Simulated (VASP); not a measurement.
# Ruthenium: structure and properties in VASP, part 2 of 4

How well does PBEsol reproduce what experiment finds for Ruthenium? The cell is relaxed first, and properties follow on it. Left out of this account: 1 further run (vcrelax: a spoilt try). The start is a cell from a database of measured crystal structures.

VASP 6.6.1; PBEsol; plane waves and PAW (Ru_pv).

Still holding for the runs below: The k-mesh is coarse for a metal.

So far. Step 2 (Full relaxation (PBEsol)): It ends with forces that vanish by symmetry and a pressure of 0.01 GPa. The volume lies -2.2 % from that of the database's start, which holds the thermal and zero-point expansion of its experiment. The relaxed cell has a = 2.686, c = 4.251 Å (conventional setting).

### 3. Second relaxation

A relaxation keeps the plane waves of the cell it began with, so it is repeated from the new cell, on a basis made for it. The mesh changes with the cell too.

The input, INCAR:

```
SYSTEM = Ru
PREC = Accurate
ENCUT = 400
EDIFF = 1E-06
NELM = 100
ISMEAR = 1
SIGMA = 0.2
LREAL = .FALSE.
ALGO = Normal
GGA = PS
NBANDS = 20
LASPH = .TRUE.
LORBIT = 11
LWAVE = .FALSE.
LCHARG = .FALSE.
KPAR = 2
IBRION = 2
NSW = 60
ISIF = 3
EDIFFG = -0.01
```

The input, POSCAR:

```
Ru
1.0
    2.6861379679      0.0000000000      0.0000000000
   -1.3430689839      2.3262637183      0.0000000000
    0.0000000000      0.0000000000      4.2511207925
Ru
2
Direct
    0.3333333333      0.6666666667      0.2500000000
    0.6666666667      0.3333333333      0.7500000000
```

The input, KPOINTS:

```
Automatic mesh
0
Gamma
10 10 5
0 0 0
```

Potentials, in the order of the species: Ru_pv (PBE family, release 64).

Started as:

```console
mpirun -np 2 vasp_std
```

The log of the run:

```text
[banner, memory and clock lines left out]
running    2 mpi-ranks, on    1 nodes
 distrk:  each k-point on    1 cores,    2 groups
 distr:  one band on    1 cores,    1 groups

 POSCAR found type information on POSCAR Ru
 POSCAR found :  1 types and       2 ions
 [... a notice as in an earlier step ...]

 LDA part: xc-table for (Slater+PW92), standard interpolation
 POSCAR, INCAR and KPOINTS ok, starting setup
 FFT: planning ... GRIDC
 FFT: planning ... GRID_SOFT
 FFT: planning ... GRID
 WAVECAR not read
 entering main loop
       N       E                     dE             d eps       ncg     rms          rms(c)
DAV:   1     0.245043496263E+03    0.24504E+03   -0.15363E+04  1696   0.129E+03
DAV:   2    -0.167801247662E+02   -0.26182E+03   -0.25413E+03  1752   0.414E+02
DAV:   3    -0.218830817228E+02   -0.51030E+01   -0.50771E+01  1912   0.647E+01
DAV:   4    -0.219229911053E+02   -0.39909E-01   -0.39878E-01  2100   0.547E+00
DAV:   5    -0.219236734661E+02   -0.68236E-03   -0.67958E-03  1912   0.602E-01    0.203E+01
DAV:   6    -0.204273870837E+02    0.14963E+01   -0.34105E+00  1968   0.186E+01    0.535E+00
DAV:   7    -0.203425073946E+02    0.84880E-01   -0.62877E-01  1896   0.569E+00    0.101E+00
DAV:   8    -0.203334633776E+02    0.90440E-02   -0.22533E-02  1896   0.127E+00    0.408E-01
DAV:   9    -0.203322666577E+02    0.11967E-02   -0.17706E-03  1952   0.471E-01    0.374E-02
DAV:  10    -0.203322615157E+02    0.51420E-05   -0.13527E-04  1848   0.116E-01    0.243E-02
DAV:  11    -0.203322619343E+02   -0.41860E-06   -0.55721E-06  1940   0.224E-02
   1 F= -.20332262E+02 E0= -.20328917E+02  d E =-.203323E+02
 curvature:   0.00 expect dE= 0.000E+00 dE for cont linesearch  0.000E+00
 trial: gam= 0.00000 g(F)=  0.107E-47 g(S)=  0.956E-02 ort = 0.000E+00 (trialstep = 0.100E+01)
 search vector abs. value=  0.956E-02
 bond charge predicted
       N       E                     dE             d eps       ncg     rms          rms(c)
DAV:   1    -0.204113686726E+02   -0.79107E-01   -0.29335E+00  1728   0.137E+01    0.178E+00
DAV:   2    -0.203445902940E+02    0.66778E-01   -0.96678E-02  1768   0.267E+00    0.654E-01
DAV:   3    -0.203327372562E+02    0.11853E-01   -0.29577E-02  1808   0.119E+00    0.182E-01
DAV:   4    -0.203327361362E+02    0.11200E-05   -0.98387E-04  1924   0.332E-01    0.657E-02
DAV:   5    -0.203327421087E+02   -0.59725E-05   -0.42523E-05  1956   0.605E-02    0.228E-02
DAV:   6    -0.203327427827E+02   -0.67405E-06   -0.25954E-06  1664   0.184E-02
   2 F= -.20332743E+02 E0= -.20330223E+02  d E =-.480848E-03
[...]
3 F= -.20334767E+02 E0= -.20331805E+02  d E =-.250521E-02
[...]
4 F= -.20334766E+02 E0= -.20331812E+02  d E =-.250403E-02
[...]
5 F= -.20334729E+02 E0= -.20331792E+02  d E =0.365909E-04
 trial-energy change:    0.000037  1 .order    0.000044   -0.000041    0.000129
 step:   0.2695(harm=  0.2197)  dis= 0.00000  next Energy=   -20.334772 (dE=-0.633E-05)
 bond charge predicted
       N       E                     dE             d eps       ncg     rms          rms(c)
DAV:   1    -0.203353737160E+02   -0.64444E-03   -0.12931E-02  1776   0.127E+00    0.216E-01
DAV:   2    -0.203347863012E+02    0.58741E-03   -0.17183E-03  1744   0.400E-01    0.339E-02
DAV:   3    -0.203347707856E+02    0.15516E-04   -0.90348E-05  1864   0.833E-02    0.207E-02
DAV:   4    -0.203347720906E+02   -0.13050E-05   -0.60662E-06  1944   0.204E-02    0.276E-03
DAV:   5    -0.203347721601E+02   -0.69496E-07   -0.49441E-07  1064   0.691E-03
   6 F= -.20334772E+02 E0= -.20331823E+02  d E =-.619932E-05
 curvature:  -0.11 expect dE=-0.502E-06 dE for cont linesearch -0.374E-08
 trial: gam=-0.02937 g(F)=  0.167E-47 g(S)=  0.449E-05 ort = 0.125E-05 (trialstep = 0.780E+00)
 search vector abs. value=  0.445E-05
 reached required accuracy - stopping structural energy minimisation
```

Wall time 13 s (2 MPI ranks of Intel Xeon 6975P-C (Granite Rapids), shared host); peak memory 0.26 GiB; 23 s of CPU time.

From OUTCAR (step 3):

```text
  LATTYP: Found a hexagonal cell.
 ALAT       =     2.6861379679
 C/A-ratio  =     1.5826144611

 Found     42 irreducible k-points:

   k-points           NKPTS =     42   k-points in BZ     NKDIM =     42   number of bands    NBANDS=     20

   ENCUT  =  400.0 eV  29.40 Ry    5.42 a.u.   4.38  4.38  6.93*2*pi/ulx,y,z

   NELECT =      28.0000    total number of electrons

 E-fermi :  13.1504

 k-point     1 :       0.0000    0.0000    0.0000
  band No.  band energies     occupation
    ...
     11      10.6753      2.00000
     12      11.1314      2.00000
     13      11.1314      2.00000
     14      11.5782      2.00000
     15      11.5782      2.00000
     16      14.3225     -0.00000
     17      14.3225     -0.00000
     18      14.4671     -0.00000
     19      23.3317      0.00000
     20      23.3654      0.00000

 k-point     2 :       0.1000    0.0000    0.0000
  band No.  band energies     occupation
    ...
     12      11.1552      2.00000
     13      11.1680      2.00000
     14      11.3527      2.00000
     15      11.4119      2.00000
     16      12.5512      2.00019
     17      14.4667     -0.00000
     18      16.7978     -0.00000
     19      23.3276      0.00000
     20      23.3653      0.00000

  Total       -0.0073583     -0.0073583      0.0088124     -0.0000000      0.0000000     -0.0000000
  in kB       -0.4434651     -0.4434651      0.5310963     -0.0000000      0.0000000     -0.0000000
  external PRESSURE =      -0.1186113 kB  Pullay stress =       0.0000000 kB

  energy-cutoff  :      400.00
  volume of cell :       26.58
      direct lattice vectors                 reciprocal lattice vectors
     2.695852393  0.000000000 -0.000000000     0.370940190  0.214162419  0.000000000
    -1.347926196  2.334676657  0.000000000    -0.000000000  0.428324838 -0.000000000
    -0.000000000  0.000000000  4.223839979     0.000000000 -0.000000000  0.236751393

 POSITION                                       TOTAL-FORCE (eV/Angst)
 -----------------------------------------------------------------------------------
     -0.00000      1.55645      1.05596        -0.000000      0.000000      0.000000
      1.34793      0.77823      3.16788         0.000000     -0.000000      0.000000
 -----------------------------------------------------------------------------------
    total drift:                                0.000000     -0.000000      0.000000

  FREE ENERGIE OF THE ION-ELECTRON SYSTEM (eV)
  ---------------------------------------------------
  free  energy   TOTEN  =       -20.3347721601 eV

  energy  without entropy=      -20.3259240084  energy(sigma->0) =      -20.33182278

 total charge
# of ion       s       p       d       tot
------------------------------------------
    1        0.412   6.331   5.968  12.711
    2        0.412   6.331   5.968  12.711
--------------------------------------------------
tot          0.823  12.663  11.937  25.423

[... 4 parts as in an earlier step ...]

[... 7 further parts left out ...]
```

Relaxation path:

| step | energy less that of the first step (eV) | largest force (eV/Å) | pressure (GPa) | volume (Å³) |
| --- | --- | --- | --- | --- |
| 1 | 0.0000 | 0.0000 | 0.20 | 26.56 |
| 2 | -0.0005 | 0.0000 | -0.39 | 26.63 |
| 3 | -0.0025 | 0.0000 | -0.16 | 26.60 |
| 4 | -0.0025 | 0.0000 | -0.16 | 26.60 |
| 5 | -0.0025 | 0.0000 | 0.46 | 26.55 |
| 6 | -0.0025 | 0.0000 | -0.01 | 26.58 |

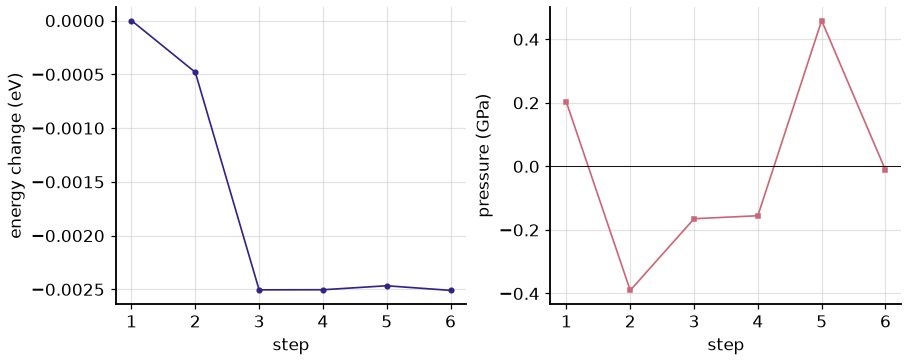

Energy and pressure along the relaxation.

| conventional cell, symmetrised | before | after | change |
| --- | --- | --- | --- |
| a (Å) | 2.686 | 2.696 | +0.4 % |
| b (Å) | 2.686 | 2.696 | +0.4 % |
| c (Å) | 4.251 | 4.224 | -0.6 % |
| volume (Å³/atom) | 13.28 | 13.29 | +0.1 % |

Final coordinates:

```cif
data_structure
_symmetry_space_group_name_H-M 'P 1'
_symmetry_Int_Tables_number 1
_cell_length_a 2.6959
_cell_length_b 2.6959
_cell_length_c 4.2238
_cell_angle_alpha 90.000
_cell_angle_beta 90.000
_cell_angle_gamma 120.000
_cell_volume 26.58
loop_
_atom_site_label
_atom_site_type_symbol
_atom_site_fract_x
_atom_site_fract_y
_atom_site_fract_z
_atom_site_occupancy
Ru1 Ru 0.33333 0.66667 0.25000 1
Ru2 Ru 0.66667 0.33333 0.75000 1
```

This step gave:

| Property | Result |
| --- | --- |
| irreducible k-points | 42 |
| free energy (TOTEN) | -20.33 eV |
| energy at zero smearing | -20.33 eV |
| Fermi energy | 13.15 eV |
| pressure | -0.01186 GPa |
| SCF cycles over all ionic steps | 37 |

It ends with forces that vanish by symmetry and a pressure of -0.01 GPa. The volume moved by only 0.08 %, so the volume is settled.

### 4. Density, ELF and potential (PBEsol)

A single point on the relaxed cell gives a clean self-consistent state, with density, ELF and potential written out.

Changes to INCAR since step 3:

```diff
@@ -14,7 +14,5 @@
 LWAVE = .FALSE.
-LCHARG = .FALSE.
-KPAR = 2
-IBRION = 2
-NSW = 60
-ISIF = 3
-EDIFFG = -0.01
+LCHARG = .TRUE.
+ISIF = 2
+LELF = .TRUE.
+LVHAR = .TRUE.
```

The input, POSCAR:

```
Ru
1.0
    2.6958523929      0.0000000000      0.0000000000
   -1.3479261964      2.3346766571      0.0000000000
    0.0000000000      0.0000000000      4.2238399790
Ru
2
Direct
    0.3333333333      0.6666666667      0.2500000000
    0.6666666667      0.3333333333      0.7500000000
```

The input, KPOINTS:

```
Automatic mesh
0
Gamma
9 9 5
0 0 0
```

Started as:

```console
mpirun -np 2 vasp_std
```

The log of the run:

```text
[banner, memory and clock lines left out]
running    2 mpi-ranks, on    1 nodes
 distrk:  each k-point on    2 cores,    1 groups
 distr:  one band on    1 cores,    2 groups

 POSCAR found type information on POSCAR Ru
 POSCAR found :  1 types and       2 ions
 [... a notice as in an earlier step ...]

 LDA part: xc-table for (Slater+PW92), standard interpolation
 POSCAR, INCAR and KPOINTS ok, starting setup
 FFT: planning ... GRIDC
 FFT: planning ... GRID_SOFT
 FFT: planning ... GRID
 WAVECAR not read
 entering main loop
       N       E                     dE             d eps       ncg     rms          rms(c)
DAV:   1     0.245108948137E+03    0.24511E+03   -0.15532E+04  1464   0.129E+03
DAV:   2    -0.169704463714E+02   -0.26208E+03   -0.25427E+03  1508   0.412E+02
DAV:   3    -0.219134705789E+02   -0.49430E+01   -0.49162E+01  1636   0.637E+01
DAV:   4    -0.219527321111E+02   -0.39262E-01   -0.39195E-01  1904   0.539E+00
DAV:   5    -0.219533051973E+02   -0.57309E-03   -0.57223E-03  1592   0.514E-01    0.202E+01
DAV:   6    -0.204744857518E+02    0.14788E+01   -0.33054E+00  1672   0.183E+01    0.537E+00
DAV:   7    -0.203755907761E+02    0.98895E-01   -0.69043E-01  1656   0.614E+00    0.912E-01
DAV:   8    -0.203679209184E+02    0.76699E-02   -0.26745E-02  1624   0.123E+00    0.481E-01
DAV:   9    -0.203653699869E+02    0.25509E-02   -0.43153E-03  1612   0.742E-01    0.689E-02
DAV:  10    -0.203653280662E+02    0.41921E-04   -0.29234E-04  1672   0.170E-01    0.227E-02
DAV:  11    -0.203653317458E+02   -0.36796E-05   -0.48038E-06  1704   0.202E-02    0.381E-03
DAV:  12    -0.203653317941E+02   -0.48301E-07   -0.13159E-06  1000   0.112E-02
   1 F= -.20365332E+02 E0= -.20364344E+02  d E =-.296337E-02
```

Elapsed: 4 s, on 2 MPI ranks; peak memory 0.21 GiB.

OUTCAR, selected parts (step 4):

```text
  LATTYP: Found a hexagonal cell.
 ALAT       =     2.6958523929
 C/A-ratio  =     1.5667920062

 Found     36 irreducible k-points:

   ENCUT  =  400.0 eV  29.40 Ry    5.42 a.u.   4.40  4.40  6.89*2*pi/ulx,y,z

   NELECT =      28.0000    total number of electrons

 E-fermi :  13.1903

 k-point     1 :       0.0000    0.0000    0.0000
  band No.  band energies     occupation
    ...
     11      10.6809      2.00000
     12      11.1100      2.00000
     13      11.1100      2.00000
     14      11.5785      2.00000
     15      11.5785      2.00000
     16      14.3205     -0.00000
     17      14.3205     -0.00000
     18      14.4746     -0.00000
     19      23.3121      0.00000
     20      23.3397      0.00000

 k-point     2 :       0.1111    0.0000    0.0000
  band No.  band energies     occupation
    ...
     12      11.0575      2.00000
     13      11.2209      2.00000
     14      11.3059      2.00000
     15      11.4549      2.00000
     16      12.4179      2.00000
     17      14.4934     -0.00000
     18      17.0840     -0.00000
     19      23.3079      0.00000
     20      23.3395      0.00000

  Total       -0.3312572     -0.3312572      0.5330194     -0.0000000      0.0000000      0.0000000
  in kB      -19.9639103    -19.9639103     32.1235345     -0.0000000      0.0000000      0.0000000
  external PRESSURE =      -2.6014287 kB  Pullay stress =       0.0000000 kB

  energy-cutoff  :      400.00
  volume of cell :       26.58
      direct lattice vectors                 reciprocal lattice vectors
     2.695852393  0.000000000  0.000000000     0.370940190  0.214162419  0.000000000
    -1.347926196  2.334676657  0.000000000     0.000000000  0.428324838  0.000000000
     0.000000000  0.000000000  4.223839979     0.000000000  0.000000000  0.236751393

 POSITION                                       TOTAL-FORCE (eV/Angst)
 -----------------------------------------------------------------------------------
     -0.00000      1.55645      1.05596         0.000000     -0.000000      0.000000
      1.34793      0.77823      3.16788        -0.000000      0.000000      0.000000
 -----------------------------------------------------------------------------------
    total drift:                               -0.000000      0.000000     -0.000000

  FREE ENERGIE OF THE ION-ELECTRON SYSTEM (eV)
  ---------------------------------------------------
  free  energy   TOTEN  =       -20.3653317941 eV

  energy  without entropy=      -20.3623684202  energy(sigma->0) =      -20.36434400

 total charge
# of ion       s       p       d       tot
------------------------------------------
    1        0.412   6.334   5.963  12.709
    2        0.412   6.334   5.963  12.709
--------------------------------------------------
tot          0.824  12.668  11.926  25.418

[... 4 parts as in an earlier step ...]

[... 7 further parts left out ...]
```

This step gave:

| Property | Result |
| --- | --- |
| SCF cycles | 12 |
| irreducible k-points | 36 |
| free energy (TOTEN) | -20.37 eV |
| energy at zero smearing | -20.36 eV |
| Fermi energy | 13.19 eV |
| pressure | -0.2601 GPa |

Valence electrons inside each PAW sphere by angular momentum. Sphere charges, by row:

| atom | s (e) | p (e) | d (e) | tot (e) |
| --- | --- | --- | --- | --- |
| Ru1 | 0.412 | 6.334 | 5.963 | 12.71 |
| Ru2 | 0.412 | 6.334 | 5.963 | 12.71 |

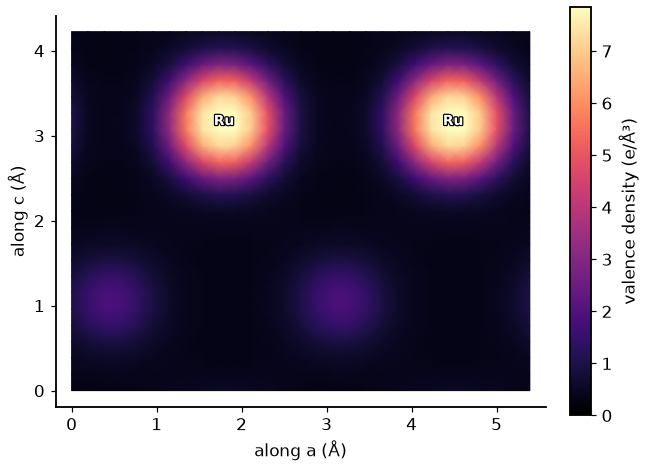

Valence density in the ac plane at fractional y = 0.333, with atoms of Ru within 0.2 Å of it. It is the smooth field of the valence electrons, not physical close to the nuclei.

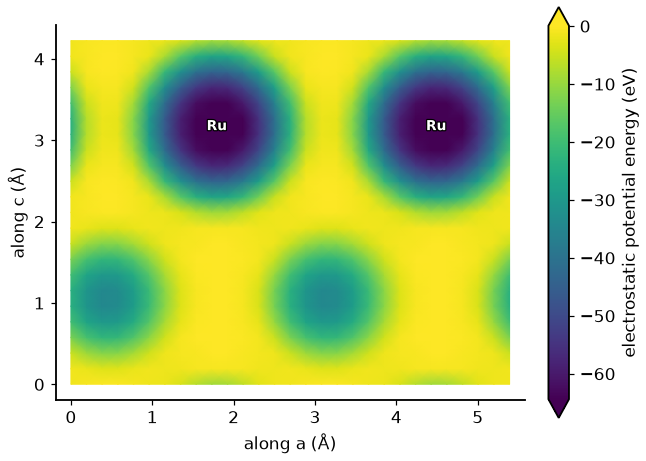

Electrostatic potential energy in the ac plane at fractional y = 0.333, with atoms of Ru within 0.2 Å of it. With pseudopotentials it is smooth inside the atoms' cores, unlike the true potential.

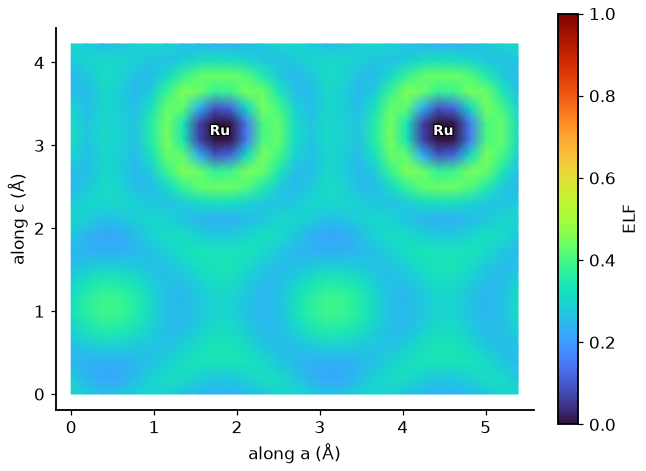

ELF in the ac plane at fractional y = 0.333, with atoms of Ru within 0.2 Å of it. It is the smooth field of the valence electrons, not physical close to the nuclei.

In this run the pressure is -0.26 GPa, with stress components up to 3.21 GPa and forces up to 0.000 eV/Å, so either the cell is not fully relaxed at these settings or the loop stopped before the stress settled.

(Continued in part 3 of 4.)

[Lines on the potential files, build, host, timing and source positions are cut from VASP's logs without a mark.]

[Logs are printed without paths, hosts, clocks, repeated set-up lines and the standing remarks that a program may print on its own settings, such as how far it seeks lower states.]

[Hosts, paths, dates, database ids (printed as entryN), source tags and the programs' standing remarks are cut or masked in the printed files.]

[A measured line is paired with the nearest computed mode of its activity, which favours agreement.]

[In band tables of VASP the shares of atoms and orbitals are scaled to a sum of 1 inside the atoms' spheres.]
